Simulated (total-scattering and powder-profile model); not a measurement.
# CdS: one structure, two pair distribution functions

Hawleyite (CdS), cubic, space group F4̄3m (No. 216), with a = 5.833 Å. Both functions were computed from this structure, cut at Q = 30 Å⁻¹.

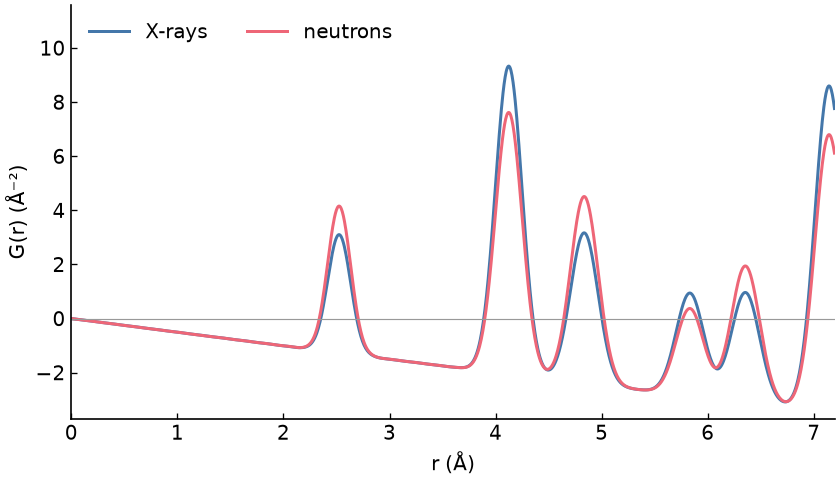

Every pair of atoms contributes at the same distance to both curves, but not with the same weight, since it counts by the product of what both atoms scatter. Cd–Cd pairs, nearest at 4.12 Å, have a weight of 2.25 with X-rays and 1.59 with neutrons (1 would be a pair of average scatterers). X-rays weigh atoms by their electrons (Cd 48 and S 16), neutrons by nuclear scattering lengths (Cd 4.9 fm and S 2.8 fm).
